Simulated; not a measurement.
# Dielectric function and optical constants of CdSe

What colour and refractive index does CdSe have at this level of theory?

Calculated with an electronic-structure code; DFT, PBE, plane-wave PAW, default files, scalar-relativistic, independent-particle optical response without local fields.

## Step 1: Starting point

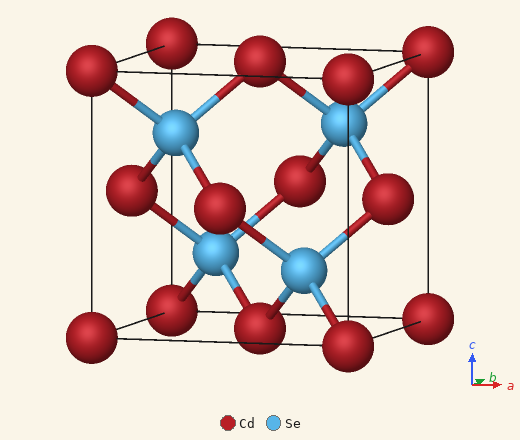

The starting structure, seen slightly off an axis (cadmium red, selenium blue). This picture shows the conventional cell, with its axes. Bonds to atoms that aren't drawn are left out. Some periodic images of atoms are drawn too.

## Step 2: Ground state and bands

The self-consistent density comes first; it also tells whether there is a gap, which decides the occupations and the need for a Drude term.

This step: DFT, PBE, plane-wave PAW, default files, scalar-relativistic, ground state.

Contents of input.yaml:

```yaml
crystal:
  lattice:
    - [0.0, 3.0702711986, 3.0702711986]
    - [3.0702711986, 0.0, 3.0702711986]
    - [3.0702711986, 3.0702711986, 0.0]
  atoms:
    - { symbol: Cd, position: [0.0, 0.0, 0.0] }
    - { symbol: Se, position: [0.25, 0.25, 0.25] }
kpoints:
  mp_grid: { grid: [6, 6, 6] }
  band_path:
    path:
      - [[0.0, 0.0, 0.0], [0.5, 0.0, 0.5], [0.5, 0.25, 0.75], [0.375, 0.375, 0.75], [0.0, 0.0, 0.0], [0.5, 0.5, 0.5], [0.625, 0.25, 0.625], [0.5, 0.25, 0.75], [0.5, 0.5, 0.5], [0.375, 0.375, 0.75]]
      - [[0.625, 0.25, 0.625], [0.5, 0.0, 0.5]]
    npoints: 6
scf:
  occupations: { method: fermi_dirac, width: 0.05 }
  n_extra_bands: 6
hamiltonian:
  xc: pbe
  pseudopotentials: { kind: paw }
output:
  forces: true
  stress: true
  populations: true
  write_bands: true
  write_density: true
  write_potential: true
  elf: true
  volumetric_format: npy
```

Run with:

```sh
> dft run input.yaml --threads 4 --pin off --max-ram 8192MiB --backend cpu --events-out ev --progress --plain --runs-dir out
```

Numbers of over 12 decimals in the logs are rounded to 6 here.

The program printed:

```text
scf.n_extra_bands = 6 over 18 filled bands (N_el = 36.0): the run solves 24 bands
Engine: dft, aarch64-unknown-linux-gnu
Pseudopotentials: kind: paw
Pseudopotential: Cd, paw, valence charge 20, recommended cutoff 420 eV (normal), Cd.paw
Pseudopotential: Se, paw, valence charge 16, recommended cutoff 420 eV (normal), Se.paw
Functional definition: PBE
  parameter kappa = 0.804
  parameter beta = 0.066725
  exchange = pbe_x(kappa = kappa, mu = beta*pi^2/3)
  correlation = pbe_c(beta = beta)
Crystal: 2 atoms, lattice volume = 57.884 Å³
Basis set: ecut = 420 eV, 1139 PW (Γ), exchange–correlation on 60×60×60 points (8 copies of the dense FFT grid, shifted against one another)
Bands: 24, of which v1, the nominal top of the filled ones, is band 18 counted from 1 (17 counted from 0)
Symmetry: 24 space group operations
Space group: F-43m (ITA 216), of the structure as read, at distance tolerance 3.9e-5 Å
k-points: 16 of 216 (time reversal used)
Non-local potential: Cd, projectors of the file, l = 0: 3, l = 1: 2, l = 2: 2, l = 3: 1
Non-local potential: Se, projectors of the file, l = 0: 2, l = 1: 2, l = 2: 3, l = 3: 1
PAW form: soft (Blöchl's): semilocal exchange-correlation on the pseudo side does not see the compensation charge
PAW one-centre angular grid: Cd, 590 points (default); XC on 64 Gauss nodes
PAW one-centre angular grid: Se, 590 points (default); XC on 64 Gauss nodes
Initial density: superposition of atomic densities (neutral atoms: chi_scale 0, normalization atom), corrected by the library's trained network
Initial wavefunctions: pseudopotential atomic-orbital guess
Functional: x = pbe(κ = 0.804, μ = 0.219515), c = pbe(β = 0.066725)
SCF iter   1: F=—  HF=-13724.785476 eV  |F-HF|=—  |Δ(HF+E_count)|=         —  Δρ=9.23e-4  dr2=1.05e-3  ethr=1.77e-3  ⟨swp⟩=5.8  Hψ=1702  notcnv=0
preconditioner: auto → none  [insulator: Δε(μ)=0.536 eV  Ē_g=13.602 eV  σ=0.050 eV  W_gap=0.99  n_scr=14 (ndim 8)  ℏωp=20.7 eV  f_vac=0.215  D(μ)=0.00/eV (n_scr^D=0)  ε∞_Penn≈3.3]
SCF iter   2: F=—  HF=-13724.786063 eV  |F-HF|=—  |Δ(HF+E_count)|=   5.86e-4  Δρ=3.35e-4  dr2=5.13e-5  ethr=2.90e-6  ⟨swp⟩=2.0  Hψ=656  notcnv=0  defer=8
SCF iter   3: F=—  HF=-13724.786100 eV  |F-HF|=—  |Δ(HF+E_count)|=   3.70e-5  Δρ=1.44e-4  dr2=1.15e-5  ethr=1.43e-7  ⟨swp⟩=2.0  Hψ=625  notcnv=0  defer=8
SCF iter   4: F=—  HF=-13724.786122 eV  |F-HF|=—  |Δ(HF+E_count)|=   2.24e-5  Δρ=6.80e-5  dr2=3.02e-6  ethr=3.21e-8  ⟨swp⟩=2.0  Hψ=497  notcnv=0  defer=8
SCF iter   5: F=—  HF=-13724.786130 eV  |F-HF|=—  |Δ(HF+E_count)|=   7.64e-6  Δρ=1.84e-5  dr2=1.95e-7  ethr=8.39e-9  ⟨swp⟩=2.0  Hψ=507  notcnv=0  defer=8
SCF iter   6: F=-13724.786130 eV  HF=-13724.786130 eV  |F-HF|=1.38e-8  |Δ(HF+E_count)|=   5.72e-7  Δρ=3.59e-6  dr2=7.14e-9  ethr=2.78e-10  ⟨swp⟩=11.2  Hψ=2508  notcnv=0
SCF 1 converged in 6 iterations: F = -13724.786130 eV  dr2 = 7.14e-9
  greatest PAW one-centre occupation: 1.000 electrons in one spin orbital (limit 2), on the Cd atom at site 0 (counted from 0), in its partial waves of l = 0
NSCF: frozen V_eff on 62 k-points
SCF converged after 6 iterations
Free energy (F): -13724.786130 eV
Harris-Foulkes:  -13724.786130 eV  (|F-HF|=1.38e-8)
Internal energy: -13724.786084 eV  (E = F + TS)
E sigma→0 (E₀):  -13724.786107 eV
Entropy (-TS):   -0.000047 eV (-0.023 meV/atom)
Fermi energy:    7.378665 eV
--- Per-component energies (eV) ---
  E_band       = -902.112450
  E_kinetic    = 623.390329
  E_local      = -6441.866615  (includes V_loc(G=0)·N_el)
  E_nonlocal   = -562.247454
  E_hartree    = 3059.827824
  E_xc         = -280.847402
  E_vxc        = -319.658243  (∫ρ·V_xc dr)
  E_paw        = -5994.755803  (= ΣΔE_a)
  E_vpaw       = -321.384333  (= ΣTr[D̂ρ^β])
  E_aug_tail   = -0.000610  (compensation charges beyond the density's cutoff)
  E_ewald      = -4128.286353
  E_smearing   = -0.000047  (= −TS)
  E_closure    = 0.000000  (closes the sum)
  Σ components = -13724.786130   (vs F -13724.786130, Δ=0.00e0)
--- Forces (eV/Å), atoms counted from 1 ---
  atom   1  Cd     0.00000000     0.00000000    -0.00000000
  atom   2  Se    -0.00000000     0.00000000     0.00000000
  max |Σ_I F_I| component: 7.40e-17 eV/Å
--- Stress (GPa, compression-positive) ---
        1.296022       0.000000      -0.000000
       -0.000000       1.296022       0.000000
        0.000000       0.000000       1.296022
  P = ⅓ Tr σ = 1.2960 GPa (12.960 kbar)
--- Band table (eV; the first three rows and the last of 16) ---
  k-point 0: bands = [... 14 lower, -0.4201, 7.0742, 7.0742, 7.0742, 7.6227, 13.0133, 13.0133, 13.0133, ... 2 higher]
  k-point 1: bands = [... 14 lower, -0.4208, 5.4097, 6.8763, 6.8763, 8.9265, 12.7576, 13.3246, 13.3246, ... 2 higher]
  k-point 2: bands = [... 14 lower, -0.3978, 3.6720, 6.5252, 6.5252, 9.4410, 13.5613, 13.5715, 13.5715, ... 2 higher]
  k-point 15: bands = [... 14 lower, 0.0013, 3.1987, 5.0411, 5.0648, 11.4614, 11.6253, 14.5718, 15.0721, ... 2 higher]
--- Löwdin populations: 2 sites ---
  site symbol       q [e]
     0     Cd     18.7780
     1     Se     17.0327
  spilling = 0.005258 (of n_electrons = 36.000000)
```

It took 1.7 s on 4 threads of Arm Neoverse V1, shared host; peak memory 0.35 GiB.

Numbers from this step:

- free energy: -13724.7861 eV
- Fermi energy: 7.379 eV
- gap by band count: 0.5485 eV
- electrons: 36
- symmetry operations: 24
- pressure: 1.296 GPa
- volume: 57.88 Å³
- gap on the path: 0.5485 eV
- least direct gap on the path: 0.5485 eV

There is a gap, 0.55 eV on the path, so no carriers' term is needed. The cell is left with a pressure of 1.3 GPa, as it stands unrelaxed at this level.

The electronic bands at the labelled points (eV, zero at the Fermi level; v1 is the highest filled band, c1 the lowest empty one):

```
    point     v4     v3     v2     v1    c1    c2    c3    c4
        Γ  -7.80  -0.30  -0.30  -0.30  0.24  5.63  5.63  5.63
        X  -7.46  -4.25  -2.06  -2.06  2.89  3.43  8.65  9.74
        W  -7.35  -4.15  -2.43  -2.39  4.61  4.91  6.11  7.30
        K  -7.39  -4.18  -2.70  -1.74  3.41  4.79  7.88  8.21
        Γ  -7.80  -0.30  -0.30  -0.30  0.24  5.63  5.63  5.63
        L  -7.53  -4.52  -1.01  -1.01  2.05  6.14  6.14  7.02
        U  -7.39  -4.18  -2.70  -1.74  3.41  4.79  7.88  8.21
        W  -7.35  -4.15  -2.43  -2.39  4.61  4.91  6.11  7.30
        L  -7.53  -4.52  -1.01  -1.01  2.05  6.14  6.14  7.02
        K  -7.39  -4.18  -2.70  -1.74  3.41  4.79  7.88  8.21
jump to U  -7.39  -4.18  -2.70  -1.74  3.41  4.79  7.88  8.21
        X  -7.46  -4.25  -2.06  -2.06  2.89  3.43  8.65  9.74
```

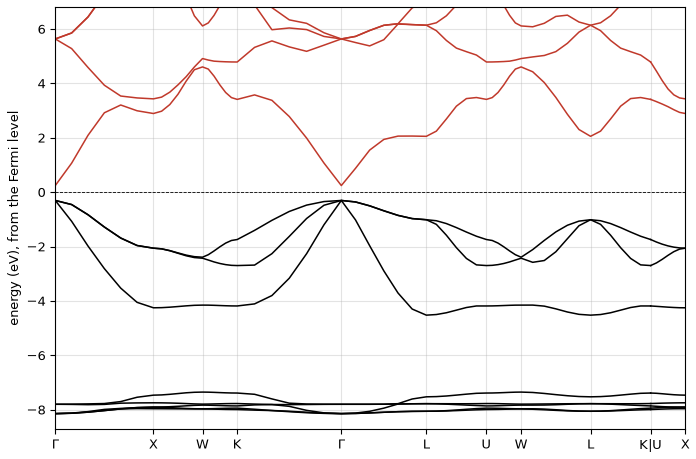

Electronic bands along the path; lines of filled and empty bands in two colours.

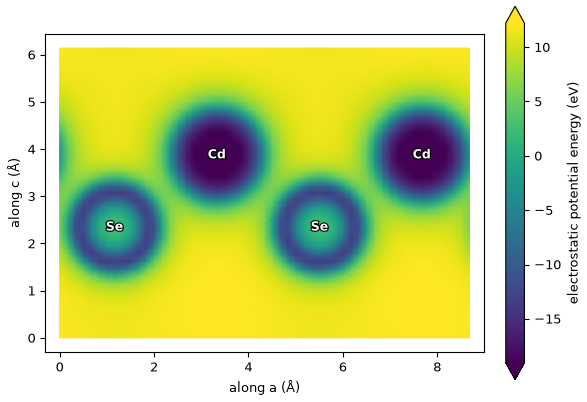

Electrostatic potential energy in the ac plane of a cell with a along [110], b along [-110] and c along [001] of the cube at fractional y = 0.000, with atoms of Cd and Se within 0.2 Å of it. With pseudopotentials it is smooth inside the atoms' cores, unlike the true potential. The map starts off the cell's origin, so that atoms lie inside it.

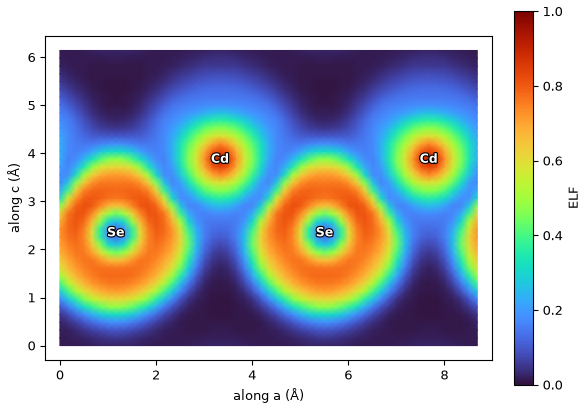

ELF in the ac plane of a cell with a along [110], b along [-110] and c along [001] of the cube at fractional y = 0.000, with atoms of Cd and Se within 0.2 Å of it. It is the smooth field of the valence electrons, not physical close to the nuclei. The map starts off the cell's origin, so that atoms lie inside it.

## Step 3: Spectrum

With the density converged, the vertical transitions are summed over the zone.

This step: DFT, PBE, plane-wave PAW, default files, scalar-relativistic, independent-particle optical response without local fields.

input.yaml, the sections that differ from step 2:

```yaml
kpoints:
  mp_grid: { grid: [6, 6, 6] }
scf:
  occupations: { method: fixed }
output:
  optics:
    e_range: [0, 20]
    de: 0.05
    sigma: 0.1
    nscf_kmesh: { grid: [8, 8, 8] }
    bands: { spectra_wanted_up_to: 20 }
# crystal, hamiltonian: as in step 2
```

The program printed:

```text
[...]
Crystal: 2 atoms, lattice volume = 57.884 Å³
Basis set: ecut = 420 eV, 1139 PW (Γ)
Bands: 22, of which v1, the nominal top of the filled ones, is band 18 counted from 1 (17 counted from 0)
Symmetry: 24 space group operations
[...]
k-points: 16 of 216 (time reversal used)
[...]
SCF iter   1: F=—  HF=-13724.785628 eV  |F-HF|=—  |Δ(HF+E_count)|=         —  Δρ=9.37e-4  dr2=1.08e-3  ethr=1.77e-3  ⟨swp⟩=4.8  Hψ=1295  notcnv=0  defer=28
[...]
SCF iter   8: F=-13724.786129 eV  HF=-13724.786129 eV  |F-HF|=9.09e-12  |Δ(HF+E_count)|=  3.09e-11  Δρ=5.39e-8  dr2=1.27e-12  ethr=1.00e-12  ⟨swp⟩=5.1  Hψ=1269  notcnv=0
SCF 1 converged in 8 iterations: F = -13724.786129 eV  dr2 = 1.27e-12
[...]
NSCF: frozen V_eff on 29 k-points
output.optics: what the bands over the 46 summed would add to eps1, eps2 and the energy-loss function is held between a lower and an upper bound (6 Lanczos steps). eps1, eps2 and their loss function (loss_summed_bands) are given on every row as the summed bands alone make them. Along an axis, on a row where the two bounds hold the loss function to about 1 % of the greater of itself and 0.5 % of |1/eps|, its cell (loss_completed) is given, with the completed eps1 and eps2 that it is formed of (a cell that is left empty reads nan in the table and null in the record). The two bounds hold it so along every axis on all 401 rows up to 20.000 eV. [rest of the remark cut]
SCF converged after 8 iterations
Free energy (F): -13724.786129 eV
[...]
Internal energy: -13724.786129 eV  (E = F + TS)
E sigma→0 (E₀):  -13724.786129 eV
Fermi energy:    7.074211 eV
[...]
--- Band table (eV; the first three rows and the last of 16) ---
  k-point 0: bands = [... 14 lower, -0.4201, 7.0742, 7.0742, 7.0742, 7.6227, 13.0133, 13.0133, 13.0133]
  k-point 1: bands = [... 14 lower, -0.4208, 5.4097, 6.8763, 6.8763, 8.9264, 12.7575, 13.3246, 13.3246]
  k-point 2: bands = [... 14 lower, -0.3979, 3.6720, 6.5252, 6.5252, 9.4410, 13.5612, 13.5715, 13.5715]
  k-point 15: bands = [... 14 lower, 0.0013, 3.1987, 5.0411, 5.0648, 11.4613, 11.6253, 14.5718, 15.0720]
```

The job ended after 12 s (4 threads; peak memory 0.73 GiB; 44 s of CPU time).

Numbers from this step:

```
electronic dielectric constant ε∞, mean over x, y and z (by symmetry where fewer were run)                                                          : 8.307
absorption onset, first axis (α over 10⁴ cm⁻¹, or the direct gap if that lies higher)                                                               : 0.6313 eV
main peak of Im epsilon, first axis                                                                                                                 : 5.142 eV
centre of weight of the strongest loss peak in the window                                                                                           : 14.82 eV
photocurrent from vertical transitions in a film 500 nm thick on a perfect mirror (two passes), AM1.5G, no front reflection, all carriers collected : 60.99 mA/cm²
least direct gap on the mesh                                                                                                                        : 0.5485 eV
bands summed                                                                                                                                        : 46
spectra valid up to                                                                                                                                 : 31.34 eV
program's estimate of the k-sum error in Im epsilon                                                                                                 : 0.2 %
electrons in the f-sum                                                                                                                              : 15.00
```

The Im ε, any direction has structure finer than the step of the table below, so its rows give means over 1 eV, whole bins alone (the curve runs from 0 to 20 eV). Peaks (eV: height): 3.1: 7.59, 5.2: 12.4, 6.7: 8.84.

Im ε, any direction against photon energy; means over each step:

```
photon energy (eV)  Im ε, any direction
                 1                 1.61
                 2                 2.46
                 3                 5.52
                 4                 5.43
                 5                 8.39
                 6                 6.34
                 7                 7.41
                 8                 3.69
                 9                 1.74
                10                 1.43
                11                 1.39
                12                0.839
                13                0.756
                14                0.935
                15                0.643
                16                0.530
                17                0.556
                18                0.326
                19                0.434
```

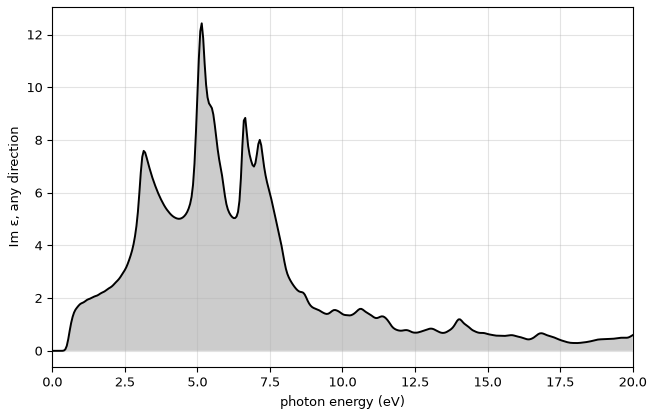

Im ε, any direction, plotted against photon energy.

The Re ε, any direction by photon energy:

```
photon energy (eV)  Re ε, any direction
                 0                 8.31
                 2                 8.18
                 4                 5.11
                 6                0.161
                 8                -3.19
                10               -0.593
                12               -0.203
                14                0.371
                16                0.330
                18                0.548
                20                0.726
```

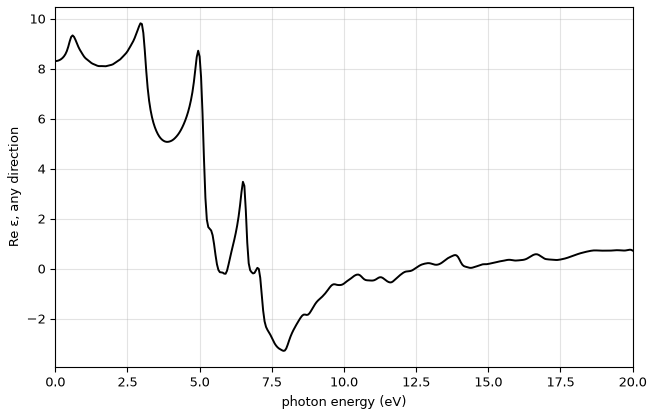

Re ε, any direction, plotted against photon energy.

The refractive index n and extinction k by photon energy:

```
photon energy (eV)      n      k
                 0   2.88      0
                 2   2.89  0.416
                 4   2.50   1.06
                 6   1.69   1.64
                 8  0.853   1.98
                10  0.679   1.03
                12  0.542  0.705
                14  0.900  0.663
                16  0.698  0.396
                18  0.765  0.194
                20  0.912  0.326
```

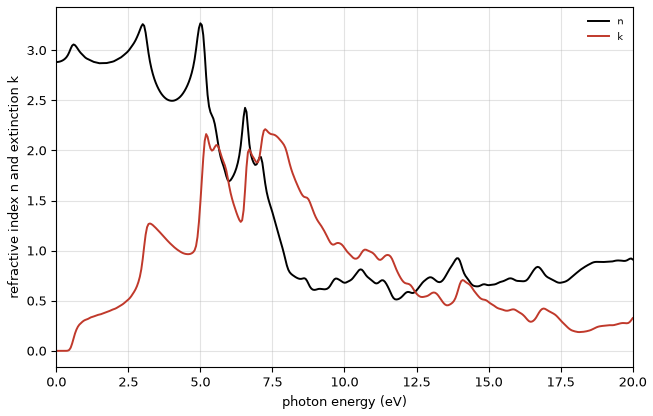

Refractive index n and extinction k, plotted against photon energy.

The loss function −Im 1/ε at q → 0, any direction has structure finer than the step of the table below, so its rows give means over 2 eV, whole bins alone (the curve runs from 0 to 20 eV). Peaks (eV: height): 12.5: 1.45, 13.3: 1.30, 15.2: 1.45, 17.4: 1.37.

Table of loss function −Im 1/ε at q → 0, any direction by energy loss; means over each step:

```
energy loss (eV)  loss function −Im 1/ε at q → 0, any direction
               2                                         0.0330
               4                                         0.0820
               6                                          0.131
               8                                          0.191
              10                                          0.573
              12                                           1.05
              14                                           1.13
              16                                           1.23
              18                                          0.895
```

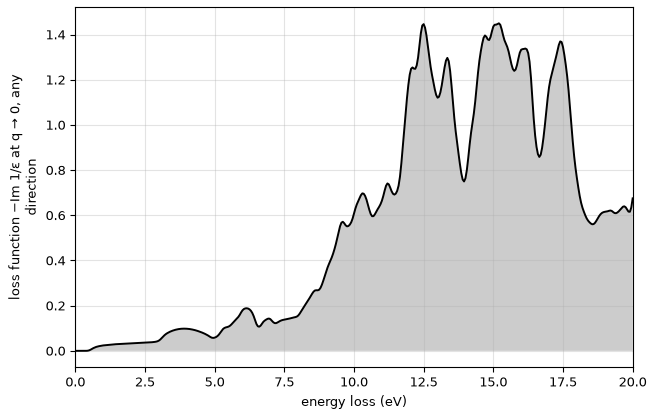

Loss function −Im 1/ε at q → 0, any direction, plotted against energy loss.

The reflectivity at normal incidence, any direction has structure finer than the step of the table below, so its rows give means over 1 eV, whole bins alone (the curve runs from 0 to 20 eV). Peaks (eV: height): 3.1: 32.4, 5.2: 41.3, 8.0: 53.6, 11.7: 32.3, 14.4: 16.3.

The reflectivity at normal incidence, any direction by photon energy; means over each step:

```
photon energy (eV)  reflectivity at normal incidence, any direction (%)
                 1                                                 24.8
                 2                                                 24.7
                 3                                                 29.4
                 4                                                 25.7
                 5                                                 34.0
                 6                                                 32.1
                 7                                                 39.6
                 8                                                 50.3
                 9                                                 43.0
                10                                                 28.0
                11                                                 25.9
                12                                                 25.2
                13                                                 12.3
                14                                                 11.4
                15                                                 11.8
                16                                                 7.33
                17                                                 6.27
                18                                                 3.44
                19                                                 2.00
```

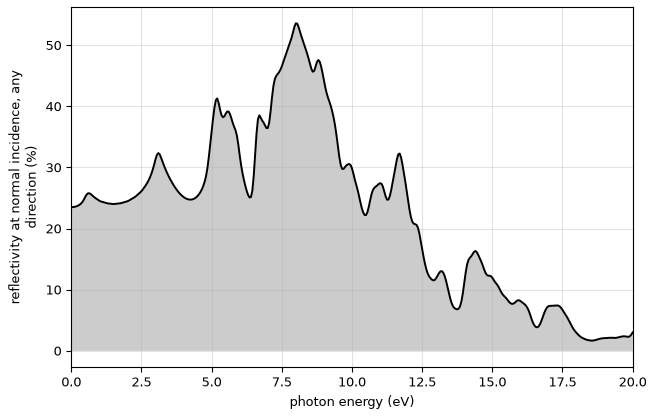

Reflectivity at normal incidence, any direction against photon energy.

Optical constants at common wavelengths, from n + ik = √ε:

```
wavelength (nm)     n      k  R (%)     1/α
           1550  2.99  0.261   25.2  472 nm
           1064  2.90  0.329   24.3  257 nm
            800  2.87  0.366   24.0  174 nm
            532  2.95  0.471   25.4   90 nm
            450  3.10  0.618   27.9   58 nm
            308  2.50  1.052   25.1   23 nm
            248  3.27  1.480   35.9   13 nm
```

Rows near the edge hang on the gap, which this functional as a rule makes too small, and phonon-assisted absorption is left out.

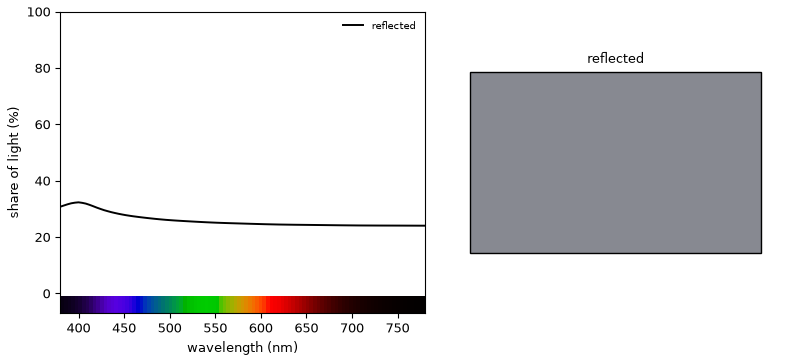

Light reflected across the visible range, with the colour that it makes of daylight (sRGB).

A polished face would reflect 25 % of daylight and look grey (CIE x = 0.303, y = 0.316 under D65).

The f-sum over the summed bands holds 15.0 of the cell's 36 electrons outside the frozen cores, 20 of which lie in bands more than 12 eV below the Fermi level, whose transitions come at higher energies. Up to 20 eV the strength has a mean oscillator energy of 5.5 eV, close to the main peak.

(Part 1 of 2 ends here.)

[Logs are printed without paths, hosts, clocks, repeated set-up lines and the standing remarks that a program may print on its own settings, such as how far it seeks lower states.]

[Hosts, paths, dates, database ids (printed as entryN), source tags and the programs' standing remarks are cut or masked in the printed files.]
